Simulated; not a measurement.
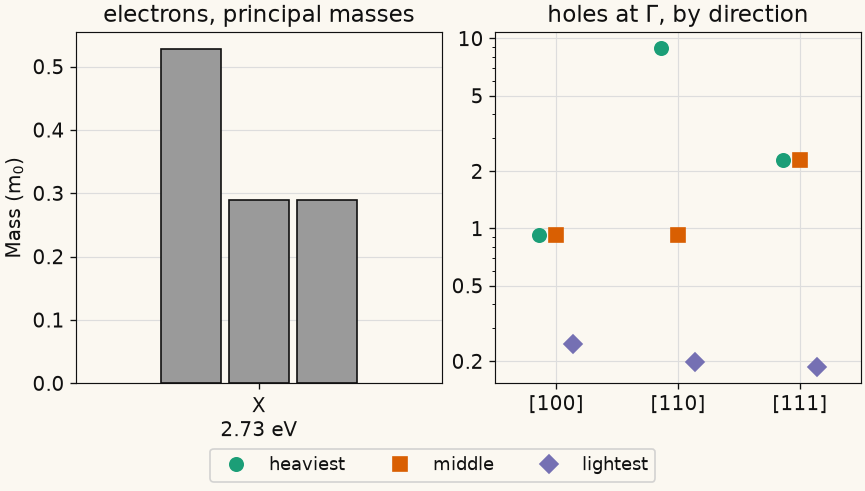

Effective masses at the band extrema of rocksalt MgS, space group Fm-3m (No. 225), 2 atoms in the primitive cell, in a cell relaxed beforehand (cubic a = 5.182 Å), in units of the free-electron mass, from finite differences of the levels. Left, the three principal masses of each conduction valley, with its energy above the valence top; right, the masses of the bands that meet at the valence top.

PBEsol, all-electron LAPW, no spin polarisation, no spin-orbit coupling, 8×8×8 k mesh.

Q: What are the masses of the lowest valley?

A: It lies at X, 2.73 eV above the valence top, with one mass of 0.528 and two of 0.289. Its 3 equivalent valleys give a density-of-states mass N^(2/3) (m1 m2 m3)^(1/3) = 0.735, and averaged over them a conductivity mass 3/(1/m1 + 1/m2 + 1/m3) = 0.341.

Q: How do the hole masses depend on direction?

A: Along [100] 0.918, 0.918 and 0.245; along [110] 8.93, 0.918 and 0.198; along [111] 2.28, 2.28 and 0.186.

LDA, GGA and most meta-GGA functionals understate gaps. Without spin-orbit coupling the bands that meet at the top aren't the heavy and light holes of experiment. An understated gap makes light masses too light.

The run behind this (2 atoms in its input) took 2 s of wall time on one thread of Intel Xeon 6975P-C (Granite Rapids), with a peak memory of 0.25 GiB. Launch command: `dft run input.yaml --threads 1 --pin off --max-ram 3072MiB --backend cpu --events-out ev --progress --plain --runs-dir out`. The host was shared, and the program was a development build.
